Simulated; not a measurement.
# ScH: a trial structure relaxed, part 2 of 4

Where does this trial cell of ScH go when cell and atoms are let free?

DFT PBE+D3(BJ), scalar-relativistic, plane waves, PAW. The steps go on from the part before.

## (3) Coarse relaxation

File input.yaml:

```yaml
crystal:
  lattice:
    - [3.40845964, 0.0, 0.0]
    - [-1.70423025, 2.95181244, 0.0]
    - [0.0, 0.0, 18.0]
  atoms:
    - { symbol: Sc, position: [0.33333333, 0.66666667, 0.395] }
    - { symbol: Sc, position: [0.66666667, 0.33333333, 0.605] }
    - { symbol: H, position: [0.0, 0.0, 0.395] }
    - { symbol: H, position: [0.0, 0.0, 0.605] }
  periodic: [true, true, false]
basis:
  ecutwfc: 420
kpoints:
  mp_grid: { grid: [6, 6, 1] }
hamiltonian:
  xc: pbe
  dispersion: d3bj
scf:
  occupations: { method: gaussian, width: 0.1 }
  lower_state_search: "off"
output:
  forces: true
  stress: true
  eigenvalues: true
relax:
  adjacent_minimum: "off"
  f_tol: 0.04
  max_steps: 70
  cell: { stress_2d_tol: 0.16 }
```

Command:

```sh
$ dft run input.yaml --threads 1 --pin off --max-ram 2048MiB --backend cpu --events-out ev --progress --plain --runs-dir out
```

The program printed:

```text
Warning: crystal.periodic: the lattice vector that does not repeat stood 0.000° off the slab's normal, 18.000 Å along it as the deck builds it. The run solves the slab on a vector along the normal, 31.360 Å long, with every atom where it was (on the deck's vector they left 14.22 Å outside them, and the widest stretch free of ions among them is 3.78 Å). A fractional position that the run reports is one of the run's cell, which starts as this one, and not of the deck's: it goes into a deck with that cell's vectors. The slab on that cell runs as it stands in a deck that lists each atom with its symbol and moment, types crystal.periodic and leaves out crystal.checkpoint, crystal.saddle_side, crystal.structure_sha256, crystal.space_group, crystal.setting, crystal.reduce_to_primitive, crystal.supercell, crystal.defects and each atom's wyckoff. Where those keys changed the vectors of the plane, lay the indices of each lattice_plane and lattice_line anew on these rows. Along the normal they count this vector already. An outside_sphere can name other atoms there (type this run's as sites). In the order of the run's atom list the slab is: crystal.lattice: [[3.40845964, 0.0, 0.0], [-1.70423025, 2.95181244, 0.0], [0.0, -0.0, 31.36]]; position: [0.33333333, 0.6666666699999999, 0.22672193877551017]; position: [0.6666666699999999, 0.33333333, 0.3472576530612244]; position: [0.0, 0.0, 0.22672193877551017]; position: [0.0, 0.0, 0.3472576530612244];
Warning: the atoms were moved onto the symmetric positions of the space group found under crystal.symmetry.tolerance 1.0e-5 (fractional; no operation is sought that the atoms, as they stand in a round, miss by more than twice it, and no atom is moved by as much as it), and the run uses the moved positions. Before a round's move an operation carried an atom to 3.41e-8 Å from where it should land, the largest such distance. Atom 0 (counting from 0) moved farthest, by 1.97e-8 Å; the longest move in fractions of the cell, of whichever atom, is 4.7e-4 of the tolerance, in 1 round. To run the atoms as typed, lower crystal.symmetry.tolerance until the operations that they miss are no longer found, or set crystal.symmetry.detect: false (a key that needs symmetry detection or time reversal refuses this as the deck is read). The cell that the run holds for the slab and the positions used, fractions of it, in the order of the run's atom list, to be typed as slab_cell_height_set says: crystal.lattice: [[3.4084595268312965, 2.482606157220941e-7, 0.0], [-1.7042299784156485, 2.9518124138766826, 0.0], [0.0, 0.0, 31.36]]; position: [0.33333333333333326, 0.6666666666666666, 0.22672193877551017]; position: [0.6666666666666666, 0.33333333333333326, 0.3472576530612244]; position: [0.0, 0.0, 0.22672193877551017]; position: [0.0, 0.0, 0.3472576530612244]; The lattice was moved too: crystal.lattice misses the space group found at crystal.symmetry.tolerance 1.0e-5 in a digit that the deck types, which is why this is a warning: making the lattice exact moves one of its numbers by a whole unit of that number's last typed decimal, or more. The operation that it misses by the most changes a squared length by the fraction 2.91e-7. The run uses the lattice that is a stretch of the typed one, with no rotation, onto the one that keeps every operation to a double's rounding (on a very oblique basis the stretch itself rounds by more); the deck's lattice vector that moved farthest moved by 2.73e-7 Å. To run the lattice as typed, set crystal.symmetry.tolerance under 3.06e-8, the least fraction by which an operation that the lattice misses changes a squared length (the same key also sets how far an atom may lie from its image, so lowering it can lose operations that the atoms keep only within it), or set crystal.symmetry.detect: false, as for the atoms. crystal.lattice made exact, in Å and degrees: [[3.4084595268312965, 2.482606157220941e-7, 0.0], [-1.7042299784156485, 2.9518124138766826, 0.0], [0.0, 0.0, 31.36]]. It is of the cell that the run set for the slab: pasted over the deck's crystal.lattice together with the atoms' positions on it (this notice's atoms.positions_frac where the atoms moved, else slab_cell_height_set's deck.positions_frac) it runs the same cell (given as lengths and angles, that cell in the form's own orientation, a rigid turn of the misfit's size from the one run here, for which a checkpoint.post_process_only pass over this run's state can be refused: where this run relaxes nothing, give such a pass this deck's own crystal.lattice, as typed; behind a relaxation, as crystal.lattice, the state's own cell, identity.cell in its checkpoint.json), and a matrix so pasted ends this notice, except on a very skew basis of the lattice, where the rounding of the pasted numbers themselves can read as a misfit: the cell is then moved again, and that move is told again. The lattice as run is in this notice's lattice.as_run_ang field (Run.prep()["deck_notices"] in Python, the deck_notice line of an events file, deck_notices of dft run --dry-run=json, or deck_notices in record.json in the deck's checkpoint.write directory).
Warning: RAYON_NUM_THREADS=1 ignored (pool sized by the plan → 1); use --threads N
crystal.periodic: the lattice vector that does not repeat stood 0.000° off the slab's normal, 18.000 Å along it as the deck builds it. The run solves the slab on a vector along the normal, 31.360 Å long, with every atom where it was (on the deck's vector they left 14.22 Å outside them, and the widest stretch free of ions among them is 3.78 Å). A fractional position that the run reports is one of the run's cell, which starts as this one, and not of the deck's: it goes into a deck with that cell's vectors. The slab on that cell runs as it stands in a deck that lists each atom with its symbol and moment, types crystal.periodic and leaves out crystal.checkpoint, crystal.saddle_side, crystal.structure_sha256, crystal.space_group, crystal.setting, crystal.reduce_to_primitive, crystal.supercell, crystal.defects and each atom's wyckoff. Where those keys changed the vectors of the plane, lay the indices of each lattice_plane and lattice_line anew on these rows. Along the normal they count this vector already. An outside_sphere can name other atoms there (type this run's as sites). In the order of the run's atom list the slab is: crystal.lattice: [[3.40845964, 0.0, 0.0], [-1.70423025, 2.95181244, 0.0], [0.0, -0.0, 31.36]]; position: [0.33333333, 0.6666666699999999, 0.22672193877551017]; position: [0.6666666699999999, 0.33333333, 0.3472576530612244]; position: [0.0, 0.0, 0.22672193877551017]; position: [0.0, 0.0, 0.3472576530612244];
Engine: dft, aarch64-unknown-linux-gnu
Pseudopotentials: kind: paw
Pseudopotential: Sc, paw, valence charge 11, recommended cutoff 420 eV (normal), Sc.paw
Pseudopotential: H, paw, valence charge 1, recommended cutoff 420 eV (normal), H.paw
Functional definition: PBE
  parameter kappa = 0.804
  parameter beta = 0.06672455060314922
  exchange = pbe_x(kappa = kappa, mu = beta*pi^2/3)
  correlation = pbe_c(beta = beta)
Crystal: 4 atoms, lattice volume = 315.517 Å³
Basis set: ecut = 420 eV, 6177 PW (Γ), exchange–correlation on 48×48×432 points (8 copies of the dense FFT grid, shifted against one another)
Bands: 16, of which v1, the nominal top of the filled ones, is band 12 counted from 1 (11 counted from 0)
Symmetry: 12 space group operations
Space group: P-3m1 (ITA 164), of the structure as read, at distance tolerance 6.8e-5 Å
k-points: 7 of 36
Non-local potential: Sc, projectors of the file, l = 0: 3, l = 1: 2, l = 2: 3, l = 3: 1
Non-local potential: H, projectors of the file, l = 0: 2, l = 1: 1
PAW form: soft (Blöchl's): semilocal exchange-correlation on the pseudo side does not see the compensation charge
PAW one-centre angular grid: Sc, 590 points (default); XC on 64 Gauss nodes
PAW one-centre angular grid: H, 110 points (default); XC on 64 Gauss nodes
Initial density: superposition of atomic densities (neutral atoms: chi_scale 0, normalization atom), corrected by the library's trained network
Initial wavefunctions: pseudopotential atomic-orbital guess
Functional: x = pbe(κ = 0.804, μ = 0.2195149727645171), c = pbe(β = 0.06672455060314922)
SCF iter   1: F=—  HF=-4302.731453 eV  |F-HF|=—  |Δ(HF+E_count)|=         —  Δρ=3.83e-3  dr2=2.17e-1  ethr=1.77e-3  ⟨swp⟩=7.6  Hψ=669  notcnv=0
preconditioner: auto → LDOS  [metal: Δε(μ)=0.029 eV  Ē_g=3.513 eV  σ=0.100 eV  W_gap=0.16  n_scr=16 (ndim 8)  ℏωp=5.9 eV  f_vac=0.713  D(μ)=12.67/eV (n_scr^D=128)  β→1.0]
SCF iter   2: F=—  HF=-4302.694890 eV  |F-HF|=—  |Δ(HF+E_count)|=   3.66e-2  Δρ=3.41e-3  dr2=1.35e-1  ethr=9.03e-4  ⟨swp⟩=2.6  Hψ=226  notcnv=0
SCF iter   3: F=—  HF=-4302.718733 eV  |F-HF|=—  |Δ(HF+E_count)|=   2.38e-2  Δρ=8.32e-4  dr2=8.54e-3  ethr=5.64e-4  ⟨swp⟩=2.6  Hψ=157  notcnv=0
SCF iter   4: F=—  HF=-4302.720444 eV  |F-HF|=—  |Δ(HF+E_count)|=   1.71e-3  Δρ=4.33e-4  dr2=8.84e-4  ethr=3.56e-5  ⟨swp⟩=2.1  Hψ=142  notcnv=0
SCF iter   5: F=—  HF=-4302.721060 eV  |F-HF|=—  |Δ(HF+E_count)|=   6.16e-4  Δρ=1.97e-4  dr2=1.05e-4  ethr=3.69e-6  ⟨swp⟩=2.7  Hψ=186  notcnv=0
SCF iter   6: F=—  HF=-4302.721197 eV  |F-HF|=—  |Δ(HF+E_count)|=   1.38e-4  Δρ=8.16e-5  dr2=8.89e-5  ethr=4.36e-7  ⟨swp⟩=3.1  Hψ=214  notcnv=0
SCF iter   7: F=—  HF=-4302.721133 eV  |F-HF|=—  |Δ(HF+E_count)|=   6.42e-5  Δρ=3.48e-5  dr2=7.30e-6  ethr=3.70e-7  ⟨swp⟩=2.4  Hψ=146  notcnv=0
SCF iter   8: F=—  HF=-4302.721138 eV  |F-HF|=—  |Δ(HF+E_count)|=   4.87e-6  Δρ=1.45e-5  dr2=5.84e-7  ethr=3.04e-8  ⟨swp⟩=2.6  Hψ=156  notcnv=0
SCF iter   9: F=—  HF=-4302.721139 eV  |F-HF|=—  |Δ(HF+E_count)|=   9.36e-7  Δρ=6.03e-6  dr2=3.15e-7  ethr=4.17e-10  ⟨swp⟩=8.9  Hψ=610  notcnv=0
SCF iter  10: F=-4302.721139 eV  HF=-4302.721139 eV  |F-HF|=3.03e-8  |Δ(HF+E_count)|=   2.09e-7  Δρ=2.08e-6  dr2=3.67e-8  ethr=4.17e-10  ⟨swp⟩=3.7  Hψ=396  notcnv=0
SCF 1 converged in 10 iterations: F = -4302.721139 eV  dr2 = 3.67e-8
relax step   1: F+E_penalty+E_count = -4302.72113922 eV  Δ(F+E_penalty+E_count) = +0.000e0 eV  max|allowed force component| = 1.037e0 eV/Å  Δτ_max = 0.0000 Å  P = -1.383 N/m  Ω = 315.517 Å³  fix = [c, alpha, beta]  reactions: c -0.000 N/m  (10 SCF iters, dr2 threshold 1.00e-7 eV, accepted)
[... from here on, the SCF cycles and remarks between the steps are left out ...]
relax step   2: F+E_penalty+E_count = -4303.24504364 eV  Δ(F+E_penalty+E_count) = -5.239e-1 eV  max|allowed force component| = 1.377e0 eV/Å  Δτ_max = 0.1918 Å  P = -1.695 N/m  Ω = 313.580 Å³  energy of the carried Pulay correction = +2.097e-4 eV  fix = [c, alpha, beta]  reactions: c -0.000 N/m  (9 SCF iters, dr2 threshold 4.00e-7 eV, accepted)
relax step   3: F+E_penalty+E_count = -4303.91377393 eV  Δ(F+E_penalty+E_count) = -6.687e-1 eV  max|allowed force component| = 1.308e0 eV/Å  Δτ_max = 0.1998 Å  P = -2.548 N/m  Ω = 310.929 Å³  energy of the carried Pulay correction = +4.988e-4 eV  fix = [c, alpha, beta]  reactions: c -0.000 N/m  (9 SCF iters, dr2 threshold 4.00e-7 eV, accepted)
relax step   4: F+E_penalty+E_count = -4304.37615116 eV  Δ(F+E_penalty+E_count) = -4.624e-1 eV  max|allowed force component| = 2.405e-1 eV/Å  Δτ_max = 0.1958 Å  P = -3.746 N/m  Ω = 306.930 Å³  energy of the carried Pulay correction = +9.395e-4 eV  fix = [c, alpha, beta]  reactions: c -0.000 N/m  (8 SCF iters, dr2 threshold 4.00e-7 eV, accepted)
relax step   5: F+E_penalty+E_count = -4304.51298451 eV  Δ(F+E_penalty+E_count) = -1.368e-1 eV  max|allowed force component| = 1.177e-1 eV/Å  Δτ_max = 0.1951 Å  P = -2.621 N/m  Ω = 289.801 Å³  energy of the carried Pulay correction = +2.893e-3 eV  fix = [c, alpha, beta]  reactions: c -0.000 N/m  (8 SCF iters, dr2 threshold 4.00e-7 eV, accepted)
relax step   6: F+E_penalty+E_count = -4304.54247809 eV  Δ(F+E_penalty+E_count) = -2.949e-2 eV  max|allowed force component| = 1.443e-1 eV/Å  Δτ_max = 0.0171 Å  P = +1.139 N/m  Ω = 270.823 Å³  energy of the carried Pulay correction = +5.192e-3 eV  fix = [c, alpha, beta]  reactions: c +0.000 N/m  (7 SCF iters, dr2 threshold 4.00e-7 eV, accepted)
relax step   7: F+E_penalty+E_count = -4304.55004300 eV  Δ(F+E_penalty+E_count) = -7.565e-3 eV  max|allowed force component| = 1.576e-1 eV/Å  Δτ_max = 0.0664 Å  P = +0.113 N/m  Ω = 273.518 Å³  energy of the carried Pulay correction = +4.856e-3 eV  fix = [c, alpha, beta]  reactions: c +0.000 N/m  (7 SCF iters, dr2 threshold 4.00e-7 eV, accepted)
relax step   8: F+E_penalty+E_count = -4304.55400771 eV  Δ(F+E_penalty+E_count) = -3.965e-3 eV  max|allowed force component| = 5.973e-3 eV/Å  Δτ_max = 0.0250 Å  P = +0.042 N/m  Ω = 274.474 Å³  energy of the carried Pulay correction = +4.738e-3 eV  fix = [c, alpha, beta]  reactions: c +0.000 N/m  (7 SCF iters, dr2 threshold 4.00e-7 eV, accepted)
relax step   9: F+E_penalty+E_count = -4304.55114909 eV  Δ(F+E_penalty+E_count) = +2.859e-3 eV  max|allowed force component| = 6.310e-3 eV/Å  Δτ_max = 0.0000 Å  P = +0.005 N/m  Ω = 274.474 Å³  fix = [c, alpha, beta]  reactions: c +0.000 N/m  stress off target by 4.83e-3 N/m on what of the cell is left free  SCF on the basis re-selected at this cell (its energy is not comparable with the rows above)  (6 SCF iters)
basis re-selected at this cell: Δ(F+E_penalty+E_count) = +2.859e-3 eV, ΔP = -0.038 N/m vs the last step (what re-selecting the basis moved, of the pressure what is left beyond the Pulay correction that the steps carried, after the strain that the cell walked since its last selection, with what the two solves' SCF thresholds leave and, on support functions, any second-order correction that the steps lacked; it is no measure of the basis error at this ecutwfc). This SCF's stress stands 4.83e-3 N/m from its target on what of the cell is left free (relax.cell.stress_2d_tol is 1.60e-1 N/m) and its largest allowed force component is 6.31e-3 eV/Å (relax.f_tol is 4.00e-2 eV/Å): within both
SCF converged after 6 iterations
Free energy (F): -4304.551149 eV
Harris-Foulkes:  -4304.551149 eV  (|F-HF|=1.49e-8)
Internal energy: -4304.513605 eV  (E = F + TS)
E sigma→0 (E₀):  -4304.532377 eV
Entropy (-TS):   -0.037545 eV (-9.386 meV/atom)
Fermi energy:    -4.183143 eV
--- Per-component energies (eV) ---
  E_band       = -655.099101
  E_kinetic    = 549.616234
  E_local      = -38063.631548  (includes V_loc(G=0)·N_el)
  E_nonlocal   = 168.207536
  E_hartree    = 18602.745544
  E_xc         = -226.893413
  E_vxc        = -281.815914  (∫ρ·V_xc dr)
  E_paw        = -1911.758888  (= ΣΔE_a)
  E_vpaw       = -232.963076  (= ΣTr[D̂ρ^β])
  E_aug_tail   = -0.002342  (compensation charges beyond the density's cutoff)
  E_ewald      = 16577.821954
  E_disp       = -0.618682  (pairwise vdW)
  E_smearing   = -0.037545  (= −TS)
  E_closure    = -0.000000  (closes the sum)
  Σ components = -4304.551149   (vs F -4304.551149, Δ=0.00e0)
--- Forces (eV/Å), atoms counted from 1 ---
  atom   1  Sc     0.00000000     0.00000000     0.00630979
  atom   2  Sc    -0.00000000    -0.00000000    -0.00630979
  atom   3  H     -0.00000000    -0.00000000    -0.00190567
  atom   4  H      0.00000000     0.00000000     0.00190567
  max |Σ_I F_I| component: 9.25e-18 eV/Å
--- 2D stress c σ (N/m, compression-positive) ---
        0.004825       0.000000       0.000000
        0.000000       0.004825       0.000000
        0.000000       0.000000       0.000000
  P = ½ c Tr σ = 0.0048 N/m
--- Band table (eV; the first three rows and the last of 7) ---
  k-point 0: bands = ["-53.6420", "-53.6062", "-32.4272", "-32.1964", "-32.0355", "-32.0355", "-32.0069", "-32.0069", "-10.3430", "-9.7172", "-5.6941", "-4.3309", "-3.2299", "-2.5917", "-2.5917", "-2.5018"]
  k-point 1: bands = ["-53.6259", "-53.5943", "-32.3999", "-32.2123", "-32.1219", "-32.1060", "-32.0618", "-32.0267", "-9.8040", "-9.3054", "-5.7676", "-4.2171", "-3.3029", "-2.9452", "-2.7400", "-2.1510"]
  k-point 2: bands = ["-53.5923", "-53.5717", "-32.3747", "-32.3592", "-32.2690", "-32.1759", "-32.1127", "-32.0673", "-8.6610", "-8.4833", "-5.7473", "-4.4419", "-3.9712", "-3.1361", "-2.0381", "-1.9454"]
  k-point 6: bands = ["-53.5609", "-53.5609", "-32.3428", "-32.3367", "-32.3367", "-32.2755", "-32.1955", "-32.1955", "-7.8787", "-7.8266", "-4.5953", "-4.2565", "-4.2565", "-3.3793", "-3.3793", "-1.6554"]
--- Relaxed structure (8 steps of the walk, 8 accepted, 1 SCFs on fresh bases) ---
  F+E_penalty+E_count = -4304.55114909 eV   max|allowed force component| = 6.310e-3 eV/Å   (the final SCF, on the basis selected at the relaxed cell)
  cell:  # Å, volume = 274.4738 Å³
    - [3.1790483747319263, 2.315510865605893e-7, -2.275545342587703e-81]
    - [-1.5895243878950867, 2.7531365366019367, 8.022431423663923e-82]
    - [-2.0936467191947833e-80, -3.5646608289054746e-81, 31.36]
  atoms:
    - { symbol: Sc, position: [0.3333333333333332, 0.6666666666666665, 0.2449719317357652] }
    - { symbol: Sc, position: [0.6666666666666666, 0.3333333333333332, 0.3290076601009693] }
    - { symbol: H, position: [-2.7751650934816588e-18, 1.1100658273292861e-17, 0.21260493570696185] }
    - { symbol: H, position: [2.7751650934816588e-18, -1.1100658273292861e-17, 0.36137465612977265] }
```

Run time: 24 s. Hardware: 1 thread of Arm Neoverse V2, shared host; peak memory 0.45 GiB.

Relaxation path:

```
step  energy from step 1 (eV/cell)  largest force component (eV/Å)  area (Å²)
   1                        0.0000                          1.0366     10.061
   2                       -0.5239                          1.3775      9.999
   3                       -1.1926                          1.3084      9.915
   4                       -1.6550                          0.2405      9.787
   5                       -1.7918                          0.1177      9.241
   6                       -1.8213                          0.1443      8.636
   7                       -1.8289                          0.1576      8.722
   8                       -1.8329                          0.0060      8.752
   9                       -1.8300                          0.0063      8.752
```

Step 1 is the start. The plane-wave basis is chosen anew at step 9, where the geometry repeats and the energy can jump. The program itself set the box along c to 31.4 Å, to cut off the images.

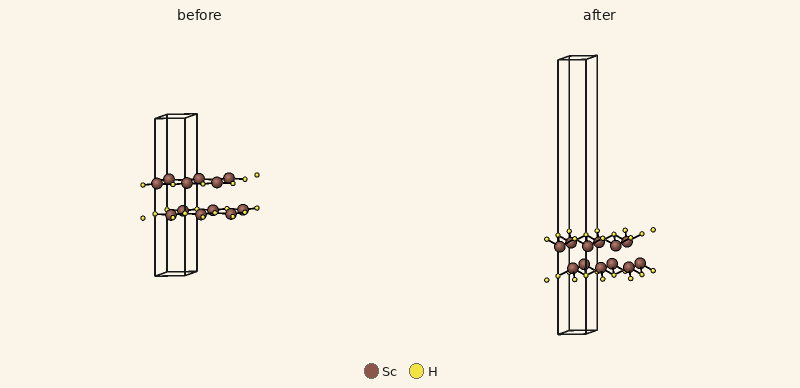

The sheet before (left) and after (right) the relaxation, at one scale.

```
                                                before           after
                                 a (Å)           3.408           3.179
                                 b (Å)           3.408           3.179
                                 γ (°)           120.0           120.0
                        area (Å²/atom)            2.52            2.19
thickness between outermost nuclei (Å)            3.78            4.67
                 shortest distance (Å)           1.968           2.097
                           layer group  p-3m1 (No. 72)  p-3m1 (No. 72)
```

## (4) Spin check on a coarse mesh

File input.yaml:

```yaml
crystal:
  lattice:
    - [3.1790483747, 2.316e-07, 0.0]
    - [-1.5895243879, 2.7531365366, 0.0]
    - [0.0, 0.0, 31.36]
  atoms:
    - { symbol: Sc, position: [0.3333333333, 0.6666666667, 0.2449719317], spin: 1.0 }
    - { symbol: Sc, position: [0.6666666667, 0.3333333333, 0.3290076601], spin: 1.0 }
    - { symbol: H, position: [0.0, 0.0, 0.2126049357] }
    - { symbol: H, position: [0.0, 0.0, 0.3613746561] }
  periodic: [true, true, false]
basis:
  ecutwfc: 420
kpoints:
  mp_grid: { grid: [6, 6, 1] }
hamiltonian:
  xc: pbe
  dispersion: d3bj
scf:
  occupations: { method: gaussian, width: 0.1 }
  lower_state_search: "off"
output:
  forces: true
  stress: true
  eigenvalues: true
  populations: true
magnetization:
  spin_polarized: true
```

Command:

```sh
$ dft run input.yaml --threads 1 --pin off --max-ram 2048MiB --backend cpu --events-out ev --progress --plain --runs-dir out
```

The program printed (excerpt; [...] marks lines left out):

```text
[...]
SCF converged after 15 iterations
Magnetization: 1.6093 μB (12.8046 up, 11.1954 down)
Absolute magnetization: 1.6217 μB (∫|ρ↑−ρ↓|, with the PAW one-centre terms)
Spin contamination: 0.0062 ħ² per cell (⟨S²⟩ above its minimum at these occupations)
[...]
  k-point 0 ↑: bands = ["-53.6687", "-53.6327", "-32.4390", "-32.2065", "-32.0726", "-32.0726", "-32.0439", "-32.0439", "-10.4178", "-9.7669", "-5.7519", "-4.4952", "-3.3366", "-2.7006", "-2.7006", "-2.6128", "-2.6128"]
[...]
--- Löwdin populations: 4 sites ---
  site symbol       q [e]    m [muB]
     0     Sc     10.5201     0.7373
     1     Sc     10.5201     0.7373
     2      H      1.3513     0.0100
     3      H      1.3513     0.0100
  spilling = 0.010713 (of n_electrons = 24.000000)
```

Wall time 7.8 s (1 thread of Arm Neoverse V2, shared host); peak memory 0.49 GiB.

Site by site:

| atom | moment in the atom's sphere (μB) | Löwdin electrons |
| --- | --- | --- |
| Sc1 | 0.28 | 10.52 |
| Sc2 | 0.28 | 10.52 |
| H3 | 0.01 | 1.35 |
| H4 | 0.01 | 1.35 |

The Löwdin counts miss 0.26 of the 24 electrons, which the atomic orbitals do not span, so they are no charges.

The same cell is solved with trial moments on Sc. The largest site moment that stays is 0.28 μB and the cell's total 1.61 μB. The workflow keeps spin only above 0.25 μB on a site, so spin is kept from here on.

[end of part 2 of 4]
